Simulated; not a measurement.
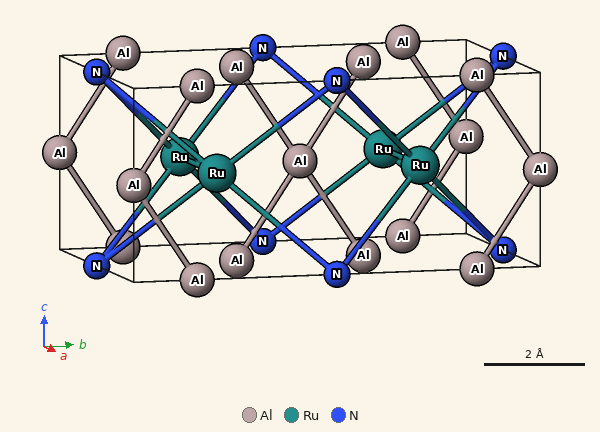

*The structure as given in the input (ball-and-stick view of the cell 2 times as large as that of the calculation, set on its symmetry axes, seen slightly off an axis). An atom can appear more than once, as a periodic image.*

Geometry relaxation of Al3Ru2N (part 1 of 3)

- system: Al3Ru2N (Cmmm, 6 atoms in the cell)
- method: DFT PBE, scalar-relativistic, plane waves, PAW, spin-polarised

The structure was made by a generator, so it may or may not be a known phase.

What the program printed:
```
Engine: dft, aarch64-unknown-linux-gnu
Pseudopotentials: kind: paw
Pseudopotential: Al, paw, valence charge 3, recommended cutoff 420 eV (normal), Al.paw
Pseudopotential: Ru, paw, valence charge 16, recommended cutoff 420 eV (normal), Ru.paw
Pseudopotential: N, paw, valence charge 5, recommended cutoff 420 eV (normal), N.paw
Functional definition: PBE
  parameter kappa = 0.804
  parameter beta = 0.06672455060314922
  exchange = pbe_x(kappa = kappa, mu = beta*pi^2/3)
  correlation = pbe_c(beta = beta)
Crystal: 6 atoms, lattice volume = 87.070 Å³
Basis set: ecut = 420 eV, 1723 PW (Γ), exchange–correlation on 72×72×54 points (8 copies of the dense FFT grid, shifted against one another)
Bands: 30, of which v1, the nominal top of the filled ones, is band 23 counted from 1 (22 counted from 0)
Symmetry: 8 space group operations
Space group: Cmmm (ITA 65), of the structure as read, at distance tolerance 4.4e-5 Å
Magnetic group: BNS 65.481 (UNI 579), of the structure as read, at distance tolerance 4.4e-5 Å
k-points: 21 of 64
Non-local potential: Al, projectors of the file, l = 0: 2, l = 1: 2, l = 2: 1
Non-local potential: Ru, projectors of the file, l = 0: 3, l = 1: 2, l = 2: 2, l = 3: 1
Non-local potential: N, projectors of the file, l = 0: 2, l = 1: 2, l = 2: 1
PAW form: soft (Blöchl's): semilocal exchange-correlation on the pseudo side does not see the compensation charge
PAW one-centre angular grid: Al, 110 points (default); XC on 64 Gauss nodes
PAW one-centre angular grid: Ru, 590 points (default); XC on 64 Gauss nodes
PAW one-centre angular grid: N, 110 points (default); XC on 64 Gauss nodes
Initial density: superposition of atomic densities (chi_scale 0.1, normalization cell, long waves kept (reshape's long-wave potential 0.09 eV rms))
Starting moments: Σ|m| = 2 μB on 2 of 6 sites
Initial wavefunctions: pseudopotential atomic-orbital guess
Functional: x = pbe(κ = 0.804, μ = 0.2195149727645171), c = pbe(β = 0.06672455060314922)
SCF iter   1: F=—  HF=-13752.546579 eV  |F-HF|=—  |Δ(HF+E_count)|=         —  Δρ=7.95e-2 (↑7.95e-2 ↓7.55e-2)  dr2=3.85e1  dr2_m=4.32e-1  M=0.803 μB ∫|m|=0.980 μB  β_m=0.30  ethr=3.10e-3  ⟨swp⟩=6.8  Hψ=5822  notcnv=0
preconditioner: auto → Kerker (q_TF=auto, 2.453 Å⁻¹)  [metal: Δε(μ)=0.029 eV  Ē_g=6.427 eV  σ=0.100 eV  W_gap=0.16  n_scr=22 (ndim 8)  ℏωp=21.8 eV  f_vac=0.000  D(μ)=4.47/eV (n_scr^D=44)]
spin=Collinear: Kerker preconditioning applied to the charge; magnetization (m = ρ↑ − ρ↓) channel mixes plain (no charge-response kernel on spin).
SCF iter   2: F=—  HF=-13748.123331 eV  |F-HF|=—  |Δ(HF+E_count)|=    4.42e0  Δρ=4.96e-2 (↑4.96e-2 ↓2.85e-2)  dr2=5.53e0  dr2_m=3.04e-1  M=0.639 μB ∫|m|=0.780 μB  β_m=0.30  ethr=3.10e-3  ⟨swp⟩=3.9  Hψ=2778  notcnv=0  defer=62
SCF iter   3: F=—  HF=-13747.517267 eV  |F-HF|=—  |Δ(HF+E_count)|=   6.06e-1  Δρ=2.40e-2 (↑2.17e-2 ↓2.40e-2)  dr2=2.90e0  dr2_m=1.20e-1  M=0.798 μB ∫|m|=0.907 μB  β_m=0.30  ethr=3.10e-3  ⟨swp⟩=2.1  Hψ=1986  notcnv=0  defer=61
SCF iter   4: F=—  HF=-13747.258734 eV  |F-HF|=—  |Δ(HF+E_count)|=   2.59e-1  Δρ=2.36e-2 (↑2.36e-2 ↓1.96e-2)  dr2=1.31e0  dr2_m=9.71e-2  M=0.699 μB ∫|m|=0.767 μB  β_m=0.30  ethr=3.10e-3  ⟨swp⟩=2.2  Hψ=1821  notcnv=0  defer=51
SCF iter   5: F=—  HF=-13748.492182 eV  |F-HF|=—  |Δ(HF+E_count)|=    1.23e0  Δρ=5.30e-2 (↑5.30e-2 ↓5.30e-2)  dr2=1.71e1  dr2_m=3.71e-2  M=0.667 μB ∫|m|=0.806 μB  β_m=0.30  ethr=2.85e-3  ⟨swp⟩=3.2  Hψ=2378  notcnv=0  defer=45
SCF iter   6: F=—  HF=-13747.078172 eV  |F-HF|=—  |Δ(HF+E_count)|=    1.41e0  Δρ=1.07e-2 (↑1.07e-2 ↓6.25e-3)  dr2=9.36e-2  dr2_m=4.69e-2  M=0.637 μB ∫|m|=0.697 μB  β_m=0.30  ethr=2.85e-3  ⟨swp⟩=3.0  Hψ=2478  notcnv=0  defer=59
SCF iter   7: F=—  HF=-13747.102660 eV  |F-HF|=—  |Δ(HF+E_count)|=   2.45e-2  Δρ=1.37e-2 (↑1.37e-2 ↓6.07e-3)  dr2=3.94e-1  dr2_m=3.67e-2  M=0.605 μB ∫|m|=0.662 μB  β_m=0.30  ethr=2.04e-4  ⟨swp⟩=1.2  Hψ=1320  notcnv=0  defer=61
SCF iter   8: F=—  HF=-13747.103092 eV  |F-HF|=—  |Δ(HF+E_count)|=   4.33e-4  Δρ=1.13e-2 (↑4.63e-3 ↓1.13e-2)  dr2=3.07e-1  dr2_m=1.94e-2  M=0.682 μB ∫|m|=0.727 μB  β_m=0.30  ethr=2.04e-4  ⟨swp⟩=2.0  Hψ=2029  notcnv=0  defer=61
SCF iter   9: F=—  HF=-13747.092254 eV  |F-HF|=—  |Δ(HF+E_count)|=   1.08e-2  Δρ=6.22e-3 (↑4.54e-3 ↓6.22e-3)  dr2=6.58e-3  dr2_m=2.27e-2  M=0.679 μB ∫|m|=0.723 μB  β_m=0.30  ethr=2.04e-4  ⟨swp⟩=1.5  Hψ=1416  notcnv=0  defer=49
SCF iter  10: F=—  HF=-13747.098837 eV  |F-HF|=—  |Δ(HF+E_count)|=   6.58e-3  Δρ=6.50e-3 (↑4.05e-3 ↓6.50e-3)  dr2=1.02e-2  dr2_m=2.21e-2  M=0.712 μB ∫|m|=0.755 μB  β_m=0.30  ethr=1.43e-5  ⟨swp⟩=1.5  Hψ=1290  notcnv=0  defer=48
Mixer restart at iter 10: flushing history
spin-set hold released at iteration 10 (site moments contracting): the magnetisation degrees of freedom join the quasi-Newton model from the next iteration; the mixer history was flushed
SCF iter  11: F=—  HF=-13747.105468 eV  |F-HF|=—  |Δ(HF+E_count)|=   6.63e-3  Δρ=6.35e-3 (↑6.35e-3 ↓4.40e-3)  dr2=7.14e-3  dr2_m=2.27e-2  M=0.730 μB ∫|m|=0.774 μB  β_m=0.65  ethr=1.43e-5  ⟨swp⟩=1.5  Hψ=1556  notcnv=0  defer=48
SCF iter  12: F=—  HF=-13747.122532 eV  |F-HF|=—  |Δ(HF+E_count)|=   1.71e-2  Δρ=7.75e-3 (↑2.68e-3 ↓7.75e-3)  dr2=4.46e-2  dr2_m=2.11e-2  M=0.808 μB ∫|m|=0.853 μB  β_m=0.24  ethr=1.43e-5  ⟨swp⟩=2.0  Hψ=1694  notcnv=0  defer=46
SCF iter  13: F=—  HF=-13747.136316 eV  |F-HF|=—  |Δ(HF+E_count)|=   1.38e-2  Δρ=5.27e-3 (↑4.74e-3 ↓5.27e-3)  dr2=1.19e-3  dr2_m=1.97e-2  M=0.862 μB ∫|m|=0.921 μB  β_m=0.30  ethr=1.43e-5  ⟨swp⟩=2.0  Hψ=1765  notcnv=0  defer=46
SCF iter  14: F=—  HF=-13747.169107 eV  |F-HF|=—  |Δ(HF+E_count)|=   3.28e-2  Δρ=4.64e-3 (↑4.64e-3 ↓2.80e-3)  dr2=5.17e-3  dr2_m=1.07e-2  M=1.041 μB ∫|m|=1.182 μB  β_m=0.25  ethr=2.59e-6  ⟨swp⟩=3.0  Hψ=2934  notcnv=0  defer=44
SCF iter  15: F=—  HF=-13747.185389 eV  |F-HF|=—  |Δ(HF+E_count)|=   1.63e-2  Δρ=3.05e-3 (↑3.05e-3 ↓1.95e-3)  dr2=7.66e-3  dr2_m=3.26e-3  M=1.249 μB ∫|m|=1.485 μB  β_m=0.86  ethr=2.59e-6  ⟨swp⟩=3.1  Hψ=3009  notcnv=0  defer=45
SCF iter  16: F=—  HF=-13747.187191 eV  |F-HF|=—  |Δ(HF+E_count)|=   1.80e-3  Δρ=1.14e-3 (↑1.01e-3 ↓1.14e-3)  dr2=4.79e-4  dr2_m=8.18e-4  M=1.235 μB ∫|m|=1.475 μB  β_m=0.93  ethr=2.59e-6  ⟨swp⟩=2.0  Hψ=2072  notcnv=0  defer=45
SCF iter  17: F=—  HF=-13747.181980 eV  |F-HF|=—  |Δ(HF+E_count)|=   5.21e-3  Δρ=2.76e-3 (↑1.53e-3 ↓2.76e-3)  dr2=2.80e-3  dr2_m=3.44e-3  M=1.163 μB ∫|m|=1.369 μB  β_m=0.85  ethr=1.04e-6  ⟨swp⟩=3.0  Hψ=2787  notcnv=0  defer=45  recentre
SCF iter  18: F=—  HF=-13747.189641 eV  |F-HF|=—  |Δ(HF+E_count)|=   7.66e-3  Δρ=1.02e-3 (↑1.02e-3 ↓9.13e-4)  dr2=1.58e-3  dr2_m=4.77e-4  M=1.356 μB ∫|m|=1.637 μB  β_m=0.76  ethr=1.04e-6  ⟨swp⟩=3.1  Hψ=2883  notcnv=0  defer=45
SCF iter  19: F=—  HF=-13747.190080 eV  |F-HF|=—  |Δ(HF+E_count)|=   4.39e-4  Δρ=5.58e-4 (↑4.94e-4 ↓5.58e-4)  dr2=8.89e-4  dr2_m=9.06e-5  M=1.380 μB ∫|m|=1.661 μB  β_m=0.88  ethr=1.04e-6  ⟨swp⟩=2.0  Hψ=2017  notcnv=0  defer=45
SCF iter  20: F=—  HF=-13747.190094 eV  |F-HF|=—  |Δ(HF+E_count)|=   1.48e-5  Δρ=1.95e-4 (↑1.67e-4 ↓1.95e-4)  dr2=2.91e-5  dr2_m=1.82e-5  M=1.396 μB ∫|m|=1.671 μB  β_m=0.94  ethr=1.04e-6  ⟨swp⟩=2.1  Hψ=1789  notcnv=0  defer=45
SCF iter  21: F=—  HF=-13747.190074 eV  |F-HF|=—  |Δ(HF+E_count)|=   2.06e-5  Δρ=1.13e-4 (↑1.13e-4 ↓9.28e-5)  dr2=9.61e-6  dr2_m=6.00e-6  M=1.408 μB ∫|m|=1.685 μB  β_m=0.97  ethr=6.34e-8  ⟨swp⟩=2.0  Hψ=1863  notcnv=0  defer=45
iter 22 did not close the SCF: its close was put off for a magnetic moment that had not settled (scf_convergence_deferred on its scf_iter line)
SCF iter  22: F=-13747.190080 eV  HF=-13747.190080 eV  |F-HF|=1.08e-8  |Δ(HF+E_count)|=   6.46e-6  Δρ=7.99e-6 (↑7.99e-6 ↓6.61e-6)  dr2=4.23e-8  dr2_m=3.34e-8  M=1.406 μB ∫|m|=1.684 μB  β_m=0.99  ethr=2.17e-10  ⟨swp⟩=9.0  Hψ=6522  notcnv=0
iter 23 did not close the SCF: its close was put off for a magnetic moment that had not settled (scf_convergence_deferred on its scf_iter line)
SCF iter  23: F=-13747.190080 eV  HF=-13747.190080 eV  |F-HF|=2.37e-8  |Δ(HF+E_count)|=   4.58e-8  Δρ=4.88e-6 (↑4.88e-6 ↓3.33e-6)  dr2=3.53e-8  dr2_m=7.42e-9  M=1.406 μB ∫|m|=1.684 μB  β_m=0.99  ethr=9.20e-11  ⟨swp⟩=2.4  Hψ=4089  notcnv=0
SCF iter  24: F=-13747.190080 eV  HF=-13747.190080 eV  |F-HF|=5.01e-9  |Δ(HF+E_count)|=   4.54e-9  Δρ=2.00e-6 (↑2.00e-6 ↓8.88e-7)  dr2=6.86e-9  dr2_m=9.72e-10  M=1.405 μB ∫|m|=1.683 μB  ethr=7.68e-11  ⟨swp⟩=2.0  Hψ=4016  notcnv=0
SCF 1 converged in 24 iterations: F = -13747.190080 eV  dr2 = 6.86e-9
  greatest PAW one-centre occupation: 0.999 electrons in one spin orbital (limit 2), on the Ru atom at site 4 (counted from 0), in its partial waves of l = 0
relax step   1: F+E_penalty+E_count = -13747.19008030 eV  Δ(F+E_penalty+E_count) = +0.000e0 eV  max|allowed force component| = 2.286e0 eV/Å  Δτ_max = 0.0000 Å  P = +15.717 GPa  Ω = 87.070 Å³  (24 SCF iters, dr2 threshold 1.00e-7 eV, accepted)
Crystal: 6 atoms, lattice volume = 91.052 Å³
Basis set: ecut = 420 eV, 1779 PW (Γ), exchange–correlation on 72×72×54 points (8 copies of the dense FFT grid, shifted against one another)
Initial density: handed on by an earlier stage of this run
Starting moments: Σ|m| = 2 μB on 2 of 6 sites; this step starts from the density that it was given
Initial wavefunctions: those handed on with the density
iter 1 solved again at ethr=1.61e-3 eV; its pass at ethr=3.10e-3 eV (dr2=7.41e-1 eV) is discarded
SCF iter   1: F=—  HF=-13748.343902 eV  |F-HF|=—  |Δ(HF+E_count)|=         —  Δρ=1.42e-2 (↑1.42e-2 ↓6.85e-3)  dr2=7.43e-1  dr2_m=2.30e-2  M=1.638 μB ∫|m|=1.882 μB  β_m=0.30  ethr=1.61e-3  ⟨swp⟩=1.0  Hψ=7050  notcnv=0
preconditioner: auto → Kerker (q_TF=auto, 2.435 Å⁻¹)  [metal: Δε(μ)=0.045 eV  Ē_g=5.978 eV  σ=0.100 eV  W_gap=0.24  n_scr=20 (ndim 8)  ℏωp=21.3 eV  f_vac=0.000  D(μ)=4.58/eV (n_scr^D=44)]
spin=Collinear: Kerker preconditioning applied to the charge; magnetization (m = ρ↑ − ρ↓) channel mixes plain (no charge-response kernel on spin).
SCF iter   2: F=—  HF=-13748.258882 eV  |F-HF|=—  |Δ(HF+E_count)|=   8.50e-2  Δρ=5.89e-3 (↑5.89e-3 ↓4.39e-3)  dr2=1.60e-1  dr2_m=7.23e-3  M=1.615 μB ∫|m|=1.877 μB  β_m=0.37  ethr=1.61e-3  ⟨swp⟩=2.0  Hψ=1413  notcnv=0
SCF iter   3: F=—  HF=-13748.238761 eV  |F-HF|=—  |Δ(HF+E_count)|=   2.01e-2  Δρ=4.07e-3 (↑4.07e-3 ↓3.28e-3)  dr2=6.39e-2  dr2_m=4.48e-3  M=1.649 μB ∫|m|=1.914 μB  β_m=0.40  ethr=3.48e-4  ⟨swp⟩=1.0  Hψ=1334  notcnv=0
SCF iter   4: F=—  HF=-13748.231127 eV  |F-HF|=—  |Δ(HF+E_count)|=   7.63e-3  Δρ=2.18e-3 (↑1.28e-3 ↓2.18e-3)  dr2=1.06e-2  dr2_m=1.34e-3  M=1.658 μB ∫|m|=1.935 μB  β_m=0.52  ethr=1.39e-4  ⟨swp⟩=1.0  Hψ=1444  notcnv=0
SCF iter   5: F=—  HF=-13748.229342 eV  |F-HF|=—  |Δ(HF+E_count)|=   1.79e-3  Δρ=9.71e-4 (↑9.71e-4 ↓7.87e-4)  dr2=6.88e-4  dr2_m=5.44e-4  M=1.698 μB ∫|m|=1.985 μB  β_m=0.76  ethr=2.31e-5  ⟨swp⟩=2.0  Hψ=1850  notcnv=0
SCF iter   6: F=—  HF=-13748.230037 eV  |F-HF|=—  |Δ(HF+E_count)|=   6.95e-4  Δρ=3.49e-4 (↑2.71e-4 ↓3.49e-4)  dr2=3.14e-4  dr2_m=4.26e-5  M=1.735 μB ∫|m|=2.036 μB  β_m=0.88  ethr=1.50e-6  ⟨swp⟩=2.0  Hψ=1870  notcnv=0
SCF iter   7: F=—  HF=-13748.230048 eV  |F-HF|=—  |Δ(HF+E_count)|=   1.08e-5  Δρ=1.50e-4 (↑1.27e-4 ↓1.50e-4)  dr2=2.61e-5  dr2_m=1.28e-5  M=1.741 μB ∫|m|=2.044 μB  β_m=0.94  ethr=6.82e-7  ⟨swp⟩=2.2  Hψ=1709  notcnv=0  defer=2
SCF iter   8: F=—  HF=-13748.230067 eV  |F-HF|=—  |Δ(HF+E_count)|=   1.92e-5  Δρ=4.60e-5 (↑4.60e-5 ↓4.29e-5)  dr2=5.98e-6  dr2_m=8.65e-7  M=1.748 μB ∫|m|=2.054 μB  β_m=0.97  ethr=5.68e-8  ⟨swp⟩=2.0  Hψ=1862  notcnv=0  defer=2
SCF iter   9: F=—  HF=-13748.230068 eV  |F-HF|=—  |Δ(HF+E_count)|=   6.36e-7  Δρ=1.59e-5 (↑1.59e-5 ↓9.06e-6)  dr2=6.76e-7  dr2_m=5.98e-8  M=1.751 μB ∫|m|=2.056 μB  β_m=0.99  ethr=1.30e-8  ⟨swp⟩=2.0  Hψ=1808  notcnv=0  defer=2
iter 10 did not close the SCF: its close was put off until two iterations running show no level that it waits for move by more than its bar (scf_convergence_deferred on its scf_iter line)
SCF iter  10: F=-13748.230068 eV  HF=-13748.230068 eV  |F-HF|=5.68e-9  |Δ(HF+E_count)|=   5.19e-8  Δρ=4.36e-6 (↑2.81e-6 ↓4.36e-6)  dr2=3.82e-8  dr2_m=5.80e-9  M=1.751 μB ∫|m|=2.057 μB  β_m=0.99  ethr=1.30e-9  ⟨swp⟩=7.6  Hψ=4636  notcnv=0
iter 11 did not close the SCF: its close was put off until two iterations running show no level that it waits for move by more than its bar (scf_convergence_deferred on its scf_iter line)
SCF iter  11: F=-13748.230068 eV  HF=-13748.230068 eV  |F-HF|=1.82e-8  |Δ(HF+E_count)|=   2.04e-8  Δρ=3.54e-6 (↑3.54e-6 ↓1.37e-6)  dr2=2.67e-8  dr2_m=1.82e-9  M=1.751 μB ∫|m|=2.057 μB  β_m=0.93  ethr=8.30e-11  ⟨swp⟩=1.7  Hψ=3295  notcnv=0
SCF iter  12: F=-13748.230068 eV  HF=-13748.230068 eV  |F-HF|=4.38e-9  |Δ(HF+E_count)|=  2.36e-10  Δρ=1.12e-6 (↑1.12e-6 ↓9.13e-7)  dr2=5.34e-9  dr2_m=8.96e-11  M=1.751 μB ∫|m|=2.057 μB  ethr=5.79e-11  ⟨swp⟩=1.4  Hψ=3186  notcnv=0
the search or the solves at the SCF's close seem to have found levels that the self-consistency loop had missed (the run counts 1). By its estimate they hold under 1e-12 electrons; where the run keeps them, the occupations were computed again with them
SCF 2 converged in 12 iterations: F = -13748.230068 eV  dr2 = 5.34e-9
```

The PBE cell relaxation behind this (6 atoms in its input) took 3.4 min of wall time on one thread of Arm Neoverse V1, with a peak memory of 0.43 GiB. The command was `dft run input.yaml --threads 1 --pin off --max-ram 2560MiB --backend cpu --events-out ev --progress --plain --runs-dir out`. The host was shared with other jobs. The program was a development build.
